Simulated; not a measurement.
# Magnetic state of SmClO from several starts, part 2 of 3

Wanted: the moments of SmClO and the energy of each order that was tried.

Plane-wave spin-polarised DFT; first run at PBE with U = 6 eV on Sm f; each input names its own settings.

So far. Step 2 (Run 1 (ferro ++)): The run ends ferromagnetic, with moments up to 4.86 μB.

The database entry behind the starting cell differs from later determinations by our own check (rounded inner coordinates), so it need not match the best structure at ambient conditions.

In doubt: a part-filled 4f shell, where there is one, can sit in one of many states, so energies may not be the lowest and differences between runs may mislead.

### Step 3. Start 2: antiferro q=(1/2,1/2,0) +−+−

Level of this step: PBE with U = 6 eV on Sm f; plane-wave spin-polarised DFT, collinear, default PAW files, self-consistent single point.

Wavevectors q are in fractions of the reciprocal vectors of the first cell as typed.

Opposed moments come next; the k mesh has the same density, so that energies compare.

The shells start from the occupation matrices of the lowest run so far, in the hope that the orders share one orbital state.

The cell is doubled to 12 atoms to hold this order.

input.yaml reads:

```yaml
crystal:
  lattice:
    - [7.964, 0.0, 0.0]
    - [3.982, 3.982, 0.0]
    - [0.0, 0.0, 6.721]
  atoms:
    - { symbol: Sm, position: [0.75, 0.5, 0.17], spin: 5.0 }
    - { symbol: Sm, position: [0.25, 0.5, 0.17], spin: -5.0 }
    - { symbol: Sm, position: [0.25, 0.0, 0.83], spin: 5.0 }
    - { symbol: Sm, position: [0.75, 0.0, 0.83], spin: -5.0 }
    - { symbol: Cl, position: [0.75, 0.5, 0.63] }
    - { symbol: Cl, position: [0.25, 0.5, 0.63] }
    - { symbol: Cl, position: [0.25, 0.0, 0.37] }
    - { symbol: Cl, position: [0.75, 0.0, 0.37] }
    - { symbol: O, position: [0.0, 0.0, 0.0] }
    - { symbol: O, position: [0.5, 0.0, 0.0] }
    - { symbol: O, position: [0.0, 0.5, 0.0] }
    - { symbol: O, position: [0.5, 0.5, 0.0] }
magnetization:
  spin_polarized: true
kpoints:
  mp_grid: { grid: [4, 8, 4] }
hamiltonian:
  xc: pbe
  hubbard:
    occupation_matrices:
      a0_more:
        matrix:
          - [0.4745, 0.0695, -0.0695, 0.0, 0.0353, 0.3345, 0.3345]
          - [0.0695, 0.974, -0.0021, 0.1029, -0.0049, -0.0392, -0.0501]
          - [-0.0695, -0.0021, 0.974, 0.1029, 0.0049, 0.0501, 0.0392]
          - [0.0, 0.1029, 0.1029, 0.0644, 0.0, -0.0489, 0.0489]
          - [0.0353, -0.0049, 0.0049, 0.0, 0.9926, -0.0227, -0.0227]
          - [0.3345, -0.0392, 0.0501, -0.0489, -0.0227, 0.777, -0.2124]
          - [0.3345, -0.0501, 0.0392, 0.0489, -0.0227, -0.2124, 0.777]
      a0_less:
        matrix:
          - [0.0103, -0.0001, 0.0001, 0.0, 0.0, -0.0005, -0.0005]
          - [-0.0001, 0.0058, 0.0, -0.0002, 0.0001, -0.0015, 0.0001]
          - [0.0001, 0.0, 0.0058, -0.0002, -0.0001, -0.0001, 0.0015]
          - [0.0, -0.0002, -0.0002, 0.0186, 0.0, -0.0001, 0.0001]
          - [0.0, 0.0001, -0.0001, 0.0, 0.0086, -0.0001, -0.0001]
          - [-0.0005, -0.0015, -0.0001, -0.0001, -0.0001, 0.0107, 0.0003]
          - [-0.0005, 0.0001, 0.0015, 0.0001, -0.0001, 0.0003, 0.0107]
      a1_more:
        matrix:
          - [0.4745, -0.0695, 0.0695, 0.0, 0.0353, -0.3345, -0.3345]
          - [-0.0695, 0.974, -0.0021, -0.1029, 0.0049, -0.0392, -0.0501]
          - [0.0695, -0.0021, 0.974, -0.1029, -0.0049, 0.0501, 0.0392]
          - [0.0, -0.1029, -0.1029, 0.0644, 0.0, 0.0489, -0.0489]
          - [0.0353, 0.0049, -0.0049, 0.0, 0.9926, 0.0227, 0.0227]
          - [-0.3345, -0.0392, 0.0501, 0.0489, 0.0227, 0.777, -0.2124]
          - [-0.3345, -0.0501, 0.0392, -0.0489, 0.0227, -0.2124, 0.777]
      a1_less:
        matrix:
          - [0.0103, 0.0001, -0.0001, 0.0, 0.0, 0.0005, 0.0005]
          - [0.0001, 0.0058, 0.0, 0.0002, -0.0001, -0.0015, 0.0001]
          - [-0.0001, 0.0, 0.0058, 0.0002, 0.0001, -0.0001, 0.0015]
          - [0.0, 0.0002, 0.0002, 0.0186, 0.0, 0.0001, -0.0001]
          - [0.0, -0.0001, 0.0001, 0.0, 0.0086, 0.0001, 0.0001]
          - [0.0005, -0.0015, -0.0001, 0.0001, 0.0001, 0.0107, 0.0003]
          - [0.0005, 0.0001, 0.0015, -0.0001, 0.0001, 0.0003, 0.0107]
    sites:
      - { site: 0, l: f, u_eff: 6.0, starting_ns: [{ spin: up, occupation_matrix: a0_more }, { spin: down, occupation_matrix: a0_less }] }
      - { site: 1, l: f, u_eff: 6.0, starting_ns: [{ spin: up, occupation_matrix: a0_less }, { spin: down, occupation_matrix: a0_more }] }
      - { site: 2, l: f, u_eff: 6.0, starting_ns: [{ spin: up, occupation_matrix: a1_more }, { spin: down, occupation_matrix: a1_less }] }
      - { site: 3, l: f, u_eff: 6.0, starting_ns: [{ spin: up, occupation_matrix: a1_less }, { spin: down, occupation_matrix: a1_more }] }
scf:
  occupations: { method: fermi_dirac, width: 0.05 }
  lower_state_search: "off"
checkpoint:
  write: ground.run
  compress: false
  write_wavefunctions: false
  write_every: 100000
output:
  write_density: true
  write_potential: true
  elf: true
  volumetric_format: npy
```

On the command line:

```
> dft run input.yaml --threads 4 --pin off --max-ram 8192MiB --backend cpu --events-out ev --progress --plain --runs-dir out
```

Numbers of over 12 decimals in the logs are rounded to 6 here.

The log of the run:

```text
Warning: crystal.symmetry: narrowed to the stabiliser of the occupation matrices — unitary ops 8 → 4, anti-unitary 8 → 4; lowered by the specified shells (site 0, l: f), (site 1, l: f), (site 2, l: f), (site 3, l: f); largest admitted image defect 1.1e-15, smallest excluded 6.7e-1 — at a splitting's scale: the group the occupation matrices' own texture admits
[...]
band count auto-derived: 85, from the close of a first SCF at 82 (N_el = 116.0; filled up to band 58; 82 by the electrons, moments and atoms)
[...]
Crystal: 12 atoms, lattice volume = 213.141 Å³
Basis set: ecut = 420 eV, 4179 PW (Γ)
Bands: 82, of which v1, the nominal top of the filled ones, is band 58 counted from 1 (57 counted from 0)
Symmetry: 4 space group operations
k-points: 39 of 128 (time reversal used)
[...]
Starting moments: Σ|m| = 20 μB on 4 of 12 sites
[...]
SCF iter   1: F=—  HF=-39606.572053 eV  |F-HF|=—  |Δ(HF+E_count)|=         —  Δρ=1.91e-1 (↑1.91e-1 ↓1.91e-1)  dr2=3.17e2  dr2_m=3.16e1  M=0.000 μB ∫|m|=28.128 μB  β_m=1.00  ethr=3.10e-3  ⟨swp⟩=5.2  Hψ=11791  notcnv=0  defer=184
[...]
SCF iter   8: F=—  HF=-39585.505052 eV  |F-HF|=—  |Δ(HF+E_count)|=   7.00e-2  Δρ=4.24e-4 (↑4.24e-4 ↓4.24e-4)  dr2=1.49e-3  dr2_m=3.90e-5  M=0.000 μB ∫|m|=20.421 μB  β_m=0.30  ethr=6.81e-6  ⟨swp⟩=3.9  Hψ=5466  notcnv=0  defer=587
[...]
spin-set hold released at iteration 8 (site moments contracting): the magnetisation degrees of freedom join the quasi-Newton model from the next iteration; the mixer history was flushed
SCF iter   9: F=—  HF=-39585.532111 eV  |F-HF|=—  |Δ(HF+E_count)|=   2.71e-2  Δρ=3.01e-4 (↑3.01e-4 ↓3.01e-4)  dr2=4.68e-4  dr2_m=5.02e-5  M=0.000 μB ∫|m|=20.418 μB  β_m=0.64  ethr=1.28e-6  ⟨swp⟩=2.6  Hψ=5093  notcnv=0  defer=587
[...]
SCF iter  29: F=-39585.559378 eV  HF=-39585.559378 eV  |F-HF|=1.07e-8  |Δ(HF+E_count)|=   1.94e-6  Δρ=2.82e-6 (↑2.82e-6 ↓2.82e-6)  dr2=4.61e-8  dr2_m=3.07e-9  M=0.000 μB ∫|m|=20.408 μB  ethr=2.42e-12  ⟨swp⟩=7.9  Hψ=14673  notcnv=0
SCF 1, on 82 bands, converged in 29 iterations: F = -39585.559378 eV; the run's SCF on all bands comes behind
[...]
The result of the SCF on 82 bands, without forces or a stress, told ahead of the SCF on all bands, whose result is the run's:
SCF converged after 29 iterations
Magnetization: 0.0000 μB (58.0000 up, 58.0000 down)
Absolute magnetization: 20.4062 μB (∫|ρ↑−ρ↓|, with the PAW one-centre terms)
[...]
Per-site moments (μB) at R_I (Å): [(4.864006, 0.946914), (-4.864006, 0.946914), (4.864006, 0.946914), (-4.864006, 0.946914), (-0.0031868, 1.275310), (0.0031868, 1.275310), (-0.0031868, 1.275310), (0.0031868, 1.275310), (-1.1374270346527358e-16, 0.946914), (-4.2527038613773904e-17, 0.946914), (-1.2847074237791905e-16, 0.946914), (2.020861152193378e-16, 0.946914)]
Free energy (F): -39585.559378 eV
[...]
Internal energy: -39585.559378 eV  (E = F + TS)
E sigma→0 (E₀):  -39585.559378 eV
Fermi energy:    10.015074 eV
[...]
--- Specified on-site occupations, and those of the state reported ---
  electrons in the specified blocks: 20.4160 specified, 20.4157 found
  site 1 (l=f) ↓: largest change of an orbital's occupation 0.0162; electrons 5.0335 specified, 5.0332 found; spectral distance 0.0008
[...]
site 2 (l=f) ↑: largest change of an orbital's occupation 0.0162; electrons 5.0335 specified, 5.0332 found; spectral distance 0.0008
[...]
--- Band table (eV; the first three rows and the last of 78) ---
  k-point 0 ↑: bands = [... 54 lower, 8.5246, 8.5515, 8.7912, 8.8258, 11.3759, 11.3919, 11.3959, 11.4588, ... 20 higher]
  k-point 1 ↑: bands = [... 54 lower, 8.4360, 8.4639, 8.7101, 8.7578, 11.3799, 11.3943, 11.3944, 11.4495, ... 20 higher]
  k-point 2 ↑: bands = [... 54 lower, 8.3288, 8.3659, 8.5883, 8.6611, 11.3853, 11.3914, 11.3979, 11.4398, ... 20 higher]
  k-point 38 ↓: bands = [... 54 lower, 8.4833, 8.4952, 8.5695, 8.6357, 11.3757, 11.3987, 11.4168, 11.4552, ... 20 higher]
Bands: 85, of which v1, the nominal top of the filled ones, is band 58 counted from 1 (57 counted from 0)
[...]
Starting moments: Σ|m| = 20 μB on 4 of 12 sites; this step starts from the density that it was given
iter 1 solved again at ethr=4.67e-8 eV; its pass at ethr=3.10e-3 eV (dr2=5.42e-5 eV) is discarded
[...]
SCF iter   2: F=-39585.559378 eV  HF=-39585.559378 eV  |F-HF|=2.85e-8  |Δ(HF+E_count)|=   8.28e-9  Δρ=1.57e-6 (↑1.57e-6 ↓1.57e-6)  dr2=5.80e-9  dr2_m=2.47e-9  M=0.000 μB ∫|m|=20.408 μB  ethr=3.32e-11  ⟨swp⟩=7.6  Hψ=12863  notcnv=0
SCF 2 converged in 2 iterations: F = -39585.559378 eV  dr2 = 5.80e-9
SCF converged after 31 iterations (29 of them on 82 bands)
Magnetization: 0.0000 μB (58.0000 up, 58.0000 down)
Absolute magnetization: 20.4062 μB (∫|ρ↑−ρ↓|, with the PAW one-centre terms)
[...]
Per-site moments (μB) at R_I (Å): [(4.864009, 0.946914), (-4.864009, 0.946914), (4.864009, 0.946914), (-4.864009, 0.946914), (-0.00318679, 1.275310), (0.00318679, 1.275310), (-0.00318679, 1.275310), (0.00318679, 1.275310), (1.3829392028033243e-16, 0.946914), (-2.7719848450602464e-16, 0.946914), (9.711254942635397e-17, 0.946914), (2.2965515302643954e-17, 0.946914)]
Free energy (F): -39585.559378 eV
[...]
Internal energy: -39585.559378 eV  (E = F + TS)
E sigma→0 (E₀):  -39585.559378 eV
Fermi energy:    10.015071 eV
[...]
--- Specified on-site occupations, and those of the state reported ---
  electrons in the specified blocks: 20.4160 specified, 20.4157 found
[...]
--- Band table (eV; the first three rows and the last of 78) ---
  k-point 0 ↑: bands = [... 54 lower, 8.5247, 8.5516, 8.7912, 8.8258, 11.3759, 11.3918, 11.3959, 11.4587, ... 23 higher]
  k-point 1 ↑: bands = [... 54 lower, 8.4361, 8.4640, 8.7101, 8.7578, 11.3798, 11.3943, 11.3943, 11.4495, ... 23 higher]
  k-point 2 ↑: bands = [... 54 lower, 8.3288, 8.3659, 8.5883, 8.6611, 11.3852, 11.3913, 11.3978, 11.4398, ... 23 higher]
  k-point 38 ↓: bands = [... 54 lower, 8.4834, 8.4952, 8.5696, 8.6358, 11.3757, 11.3986, 11.4167, 11.4552, ... 23 higher]
Occupation matrices written to <dir>
```

It took 97 s on 4 threads of Arm Neoverse V1, shared host; peak memory 1.4 GiB; 6.4 min of CPU time.

Site moment by atom:

```
atom  site moment (μB)
 Sm1              4.86
 Sm2             -4.86
 Sm3              4.86
 Sm4             -4.86
 Cl5              0.00
 Cl6              0.00
 Cl7              0.00
 Cl8              0.00
  O9              0.00
 O10              0.00
 O11              0.00
 O12              0.00
```

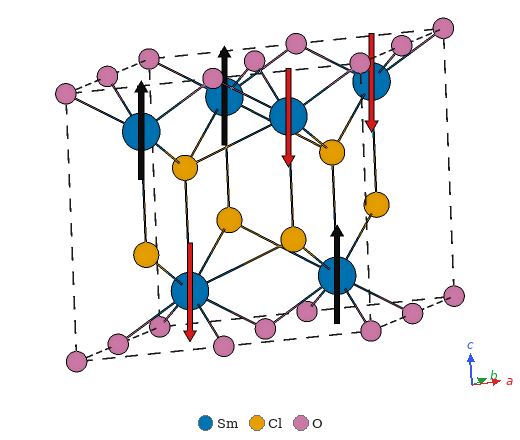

Site moment as arrows, the longest 4.86 μB. Up and down stand for the sign. Arrows give size and sign along the axis of quantisation, drawn up and down the page. The two directions have two colours. Bonds to atoms that aren't drawn are left out. Some periodic images of atoms are drawn too.

The run ends antiferromagnetic, with moments up to 4.86 μB, 0.149 meV an atom below the first run in free energy.

### Step 4. Order 3, typed as antiferro q=(0,0,1/2) +−−+

The density is converged from the given moments; the state reached depends on that start.

To compare like with like, the orbital state of the lowest run so far is carried over.

The cell is doubled to 12 atoms to hold this order.

This run holds the same structure in another cell (a 7.964 → 3.982 Å, b 5.631 → 3.982 Å, c 6.721 → 13.442 Å, γ 45.0 → 90.0°).

input.yaml reads:

```yaml
crystal:
  lattice:
    - [3.982, 0.0, 0.0]
    - [0.0, 3.982, 0.0]
    - [0.0, 0.0, 13.442]
  atoms:
    - { symbol: Sm, position: [0.0, 0.5, 0.085], spin: 5.0 }
    - { symbol: Sm, position: [0.0, 0.5, 0.585], spin: -5.0 }
    - { symbol: Sm, position: [0.5, 0.0, 0.415], spin: -5.0 }
    - { symbol: Sm, position: [0.5, 0.0, 0.915], spin: 5.0 }
    - { symbol: Cl, position: [0.0, 0.5, 0.315] }
    - { symbol: Cl, position: [0.0, 0.5, 0.815] }
    - { symbol: Cl, position: [0.5, 0.0, 0.185] }
    - { symbol: Cl, position: [0.5, 0.0, 0.685] }
    - { symbol: O, position: [0.0, 0.0, 0.0] }
    - { symbol: O, position: [0.0, 0.0, 0.5] }
    - { symbol: O, position: [0.5, 0.5, 0.0] }
    - { symbol: O, position: [0.5, 0.5, 0.5] }
magnetization:
  spin_polarized: true
kpoints:
  mp_grid: { grid: [8, 8, 2] }
hamiltonian:
  xc: pbe
  hubbard:
    occupation_matrices:
      a0_more:
        matrix:
          - [0.4792, 0.0757, -0.0757, 0.0, 0.0418, 0.3333, 0.3333]
          - [0.0757, 0.9736, 0.0011, 0.0964, -0.0063, -0.0444, -0.0533]
          - [-0.0757, 0.0011, 0.9736, 0.0964, 0.0063, 0.0533, 0.0444]
          - [0.0, 0.0964, 0.0964, 0.0605, 0.0, -0.0423, 0.0423]
          - [0.0418, -0.0063, 0.0063, 0.0, 0.9916, -0.027, -0.027]
          - [0.3333, -0.0444, 0.0533, -0.0423, -0.027, 0.7774, -0.2134]
          - [0.3333, -0.0533, 0.0444, 0.0423, -0.027, -0.2134, 0.7774]
      a0_less:
        matrix:
          - [0.0103, -0.0001, 0.0001, 0.0, 0.0, -0.0005, -0.0005]
          - [-0.0001, 0.0057, 0.0, -0.0002, 0.0001, -0.0015, 0.0]
          - [0.0001, 0.0, 0.0057, -0.0002, -0.0001, 0.0, 0.0015]
          - [0.0, -0.0002, -0.0002, 0.0185, 0.0, -0.0001, 0.0001]
          - [0.0, 0.0001, -0.0001, 0.0, 0.0086, -0.0001, -0.0001]
          - [-0.0005, -0.0015, 0.0, -0.0001, -0.0001, 0.0109, 0.0003]
          - [-0.0005, 0.0, 0.0015, 0.0001, -0.0001, 0.0003, 0.0109]
      a1_more:
        matrix:
          - [0.4792, -0.0757, 0.0757, 0.0, 0.0418, -0.3333, -0.3333]
          - [-0.0757, 0.9736, 0.0011, -0.0964, 0.0063, -0.0444, -0.0533]
          - [0.0757, 0.0011, 0.9736, -0.0964, -0.0063, 0.0533, 0.0444]
          - [0.0, -0.0964, -0.0964, 0.0605, 0.0, 0.0423, -0.0423]
          - [0.0418, 0.0063, -0.0063, 0.0, 0.9916, 0.027, 0.027]
          - [-0.3333, -0.0444, 0.0533, 0.0423, 0.027, 0.7774, -0.2134]
          - [-0.3333, -0.0533, 0.0444, -0.0423, 0.027, -0.2134, 0.7774]
      a1_less:
        matrix:
          - [0.0103, 0.0001, -0.0001, 0.0, 0.0, 0.0005, 0.0005]
          - [0.0001, 0.0057, 0.0, 0.0002, -0.0001, -0.0015, 0.0]
          - [-0.0001, 0.0, 0.0057, 0.0002, 0.0001, 0.0, 0.0015]
          - [0.0, 0.0002, 0.0002, 0.0185, 0.0, 0.0001, -0.0001]
          - [0.0, -0.0001, 0.0001, 0.0, 0.0086, 0.0001, 0.0001]
          - [0.0005, -0.0015, 0.0, 0.0001, 0.0001, 0.0109, 0.0003]
          - [0.0005, 0.0, 0.0015, -0.0001, 0.0001, 0.0003, 0.0109]
    sites:
      - { site: 0, l: f, u_eff: 6.0, starting_ns: [{ spin: up, occupation_matrix: a0_more }, { spin: down, occupation_matrix: a0_less }] }
      - { site: 1, l: f, u_eff: 6.0, starting_ns: [{ spin: up, occupation_matrix: a0_less }, { spin: down, occupation_matrix: a0_more }] }
      - { site: 2, l: f, u_eff: 6.0, starting_ns: [{ spin: up, occupation_matrix: a1_less }, { spin: down, occupation_matrix: a1_more }] }
      - { site: 3, l: f, u_eff: 6.0, starting_ns: [{ spin: up, occupation_matrix: a1_more }, { spin: down, occupation_matrix: a1_less }] }
scf:
  occupations: { method: fermi_dirac, width: 0.05 }
  lower_state_search: "off"
checkpoint:
  write: ground.run
  compress: false
  write_wavefunctions: false
  write_every: 100000
```

The log of the run:

```text
[...]
Crystal: 12 atoms, lattice volume = 213.141 Å³
Basis set: ecut = 420 eV, 4165 PW (Γ)
Bands: 82, of which v1, the nominal top of the filled ones, is band 58 counted from 1 (57 counted from 0)
Symmetry: 4 space group operations
k-points: 42 of 128 (time reversal used)
[...]
Starting moments: Σ|m| = 20 μB on 4 of 12 sites
[...]
k-point 1 ↑: bands = [... 54 lower, 8.6724, 8.6816, 8.7471, 8.8491, 11.2525, 11.2664, 11.3957, 11.4714, ... 23 higher]
  k-point 2 ↑: bands = [... 54 lower, 8.5037, 8.5410, 8.7003, 8.7763, 11.2714, 11.2876, 11.4004, 11.4676, ... 23 higher]
  k-point 41 ↓: bands = [... 54 lower, 8.3196, 8.3199, 8.5492, 8.5879, 11.3853, 11.4237, 11.5335, 11.5387, ... 23 higher]
Occupation matrices written to <dir>
[key lines of the parts left out:]
SCF converged after 28 iterations (26 of them on 82 bands)
Magnetization: 0.0000 μB (58.0000 up, 58.0000 down)
Free energy (F): -39585.556754 eV
Fermi energy:    10.017611 eV
```

It took 1.8 min on 4 threads; peak memory 1.5 GiB.

Site moment by atom:

```csv
atom,site moment (μB)
Sm1,4.86
Sm2,-4.86
Sm3,-4.86
Sm4,4.86
Cl5,0.01
Cl6,-0.01
Cl7,-0.01
Cl8,0.01
O9,-0.05
O10,0.05
O11,-0.05
O12,0.05
```

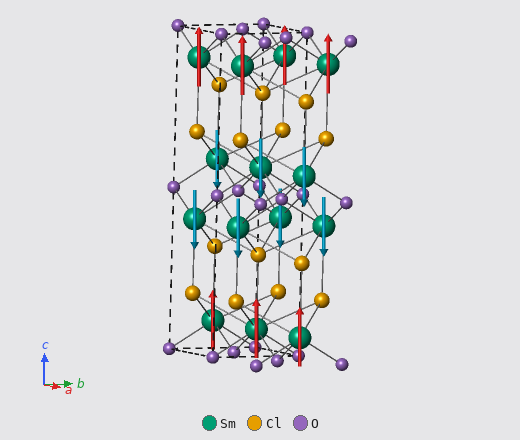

Site moment as arrows, the longest 4.86 μB. Up and down stand for the sign. Arrows give size and sign along the axis of quantisation, drawn up and down the page. The two directions have two colours. 2×1×1 cells are drawn. Some periodic images of atoms are drawn too.

The run ends antiferromagnetic, with moments up to 4.86 μB, 0.0699 meV an atom above the first run in free energy.

### Step 5. Order 4, typed as antiferro +−

A self-consistent run from these starting moments shows which magnetic state they lead to.

The shells start from the occupation matrices of the lowest run so far, in the hope that the orders share one orbital state.

Changes to input.yaml since step 4:

```diff
@@ -4,16 +4,10 @@
     - [0.0, 3.982, 0.0]
-    - [0.0, 0.0, 13.442]
+    - [0.0, 0.0, 6.721]
   atoms:
-    - { symbol: Sm, position: [0.0, 0.5, 0.085], spin: 5.0 }
-    - { symbol: Sm, position: [0.0, 0.5, 0.585], spin: -5.0 }
-    - { symbol: Sm, position: [0.5, 0.0, 0.415], spin: -5.0 }
-    - { symbol: Sm, position: [0.5, 0.0, 0.915], spin: 5.0 }
-    - { symbol: Cl, position: [0.0, 0.5, 0.315] }
-    - { symbol: Cl, position: [0.0, 0.5, 0.815] }
-    - { symbol: Cl, position: [0.5, 0.0, 0.185] }
-    - { symbol: Cl, position: [0.5, 0.0, 0.685] }
+    - { symbol: Sm, position: [0.0, 0.5, 0.17], spin: 5.0 }
+    - { symbol: Sm, position: [0.5, 0.0, 0.83], spin: -5.0 }
+    - { symbol: Cl, position: [0.0, 0.5, 0.63] }
+    - { symbol: Cl, position: [0.5, 0.0, 0.37] }
     - { symbol: O, position: [0.0, 0.0, 0.0] }
-    - { symbol: O, position: [0.0, 0.0, 0.5] }
     - { symbol: O, position: [0.5, 0.5, 0.0] }
-    - { symbol: O, position: [0.5, 0.5, 0.5] }
 magnetization:
@@ -21,3 +15,3 @@
 kpoints:
-  mp_grid: { grid: [8, 8, 2] }
+  mp_grid: { grid: [8, 8, 4] }
 hamiltonian:
@@ -64,5 +58,3 @@
       - { site: 0, l: f, u_eff: 6.0, starting_ns: [{ spin: up, occupation_matrix: a0_more }, { spin: down, occupation_matrix: a0_less }] }
-      - { site: 1, l: f, u_eff: 6.0, starting_ns: [{ spin: up, occupation_matrix: a0_less }, { spin: down, occupation_matrix: a0_more }] }
-      - { site: 2, l: f, u_eff: 6.0, starting_ns: [{ spin: up, occupation_matrix: a1_less }, { spin: down, occupation_matrix: a1_more }] }
-      - { site: 3, l: f, u_eff: 6.0, starting_ns: [{ spin: up, occupation_matrix: a1_more }, { spin: down, occupation_matrix: a1_less }] }
+      - { site: 1, l: f, u_eff: 6.0, starting_ns: [{ spin: up, occupation_matrix: a1_less }, { spin: down, occupation_matrix: a1_more }] }
 scf:
```

The log of the run:

```text
[...]
Crystal: 6 atoms, lattice volume = 106.570 Å³
Basis set: ecut = 420 eV, 2087 PW (Γ)
Bands: 41, of which v1, the nominal top of the filled ones, is band 29 counted from 1 (28 counted from 0)
Symmetry: 2 space group operations
k-points: 78 of 256 (time reversal used)
[...]
Starting moments: Σ|m| = 10 μB on 2 of 6 sites
[...]
k-point 1 ↑: bands = [... 25 lower, 7.9011, 8.1574, 8.7117, 8.7625, 11.2592, 11.4334, 13.5561, 13.9093, ... 10 higher]
  k-point 2 ↑: bands = [... 25 lower, 8.0701, 8.0720, 8.5937, 8.6696, 11.2609, 11.4343, 13.6313, 13.9145, ... 10 higher]
  k-point 77 ↓: bands = [... 25 lower, 7.9760, 8.0441, 8.3286, 8.3468, 11.3974, 11.5352, 13.8814, 14.0523, ... 10 higher]
Occupation matrices written to <dir>
[key lines of the parts left out:]
SCF converged after 18 iterations (16 of them on 41 bands)
Magnetization: 0.0000 μB (29.0000 up, 29.0000 down)
Free energy (F): -19792.777702 eV
Fermi energy:    10.004001 eV
```

Run time: 58 s. Hardware: 4 threads; peak memory 0.89 GiB.

The run ends antiferromagnetic, with moments up to 4.86 μB, 0.182 meV an atom above the first run in free energy.

(Continued in part 3 of 3.)

[Logs and program files are shortened in this print: banners, set-up blocks, solver, clock and traceback lines can be left out without a mark of their own.]

[Logs are printed without paths, hosts, clocks, repeated set-up lines and the standing remarks that a program may print on its own settings, such as how far it seeks lower states.]

[Hosts, paths, dates, database ids (printed as entryN), source tags and the programs' standing remarks are cut or masked in the printed files.]

[Where a cell is said to come from a database of computed structures, the database is the Materials Project.]
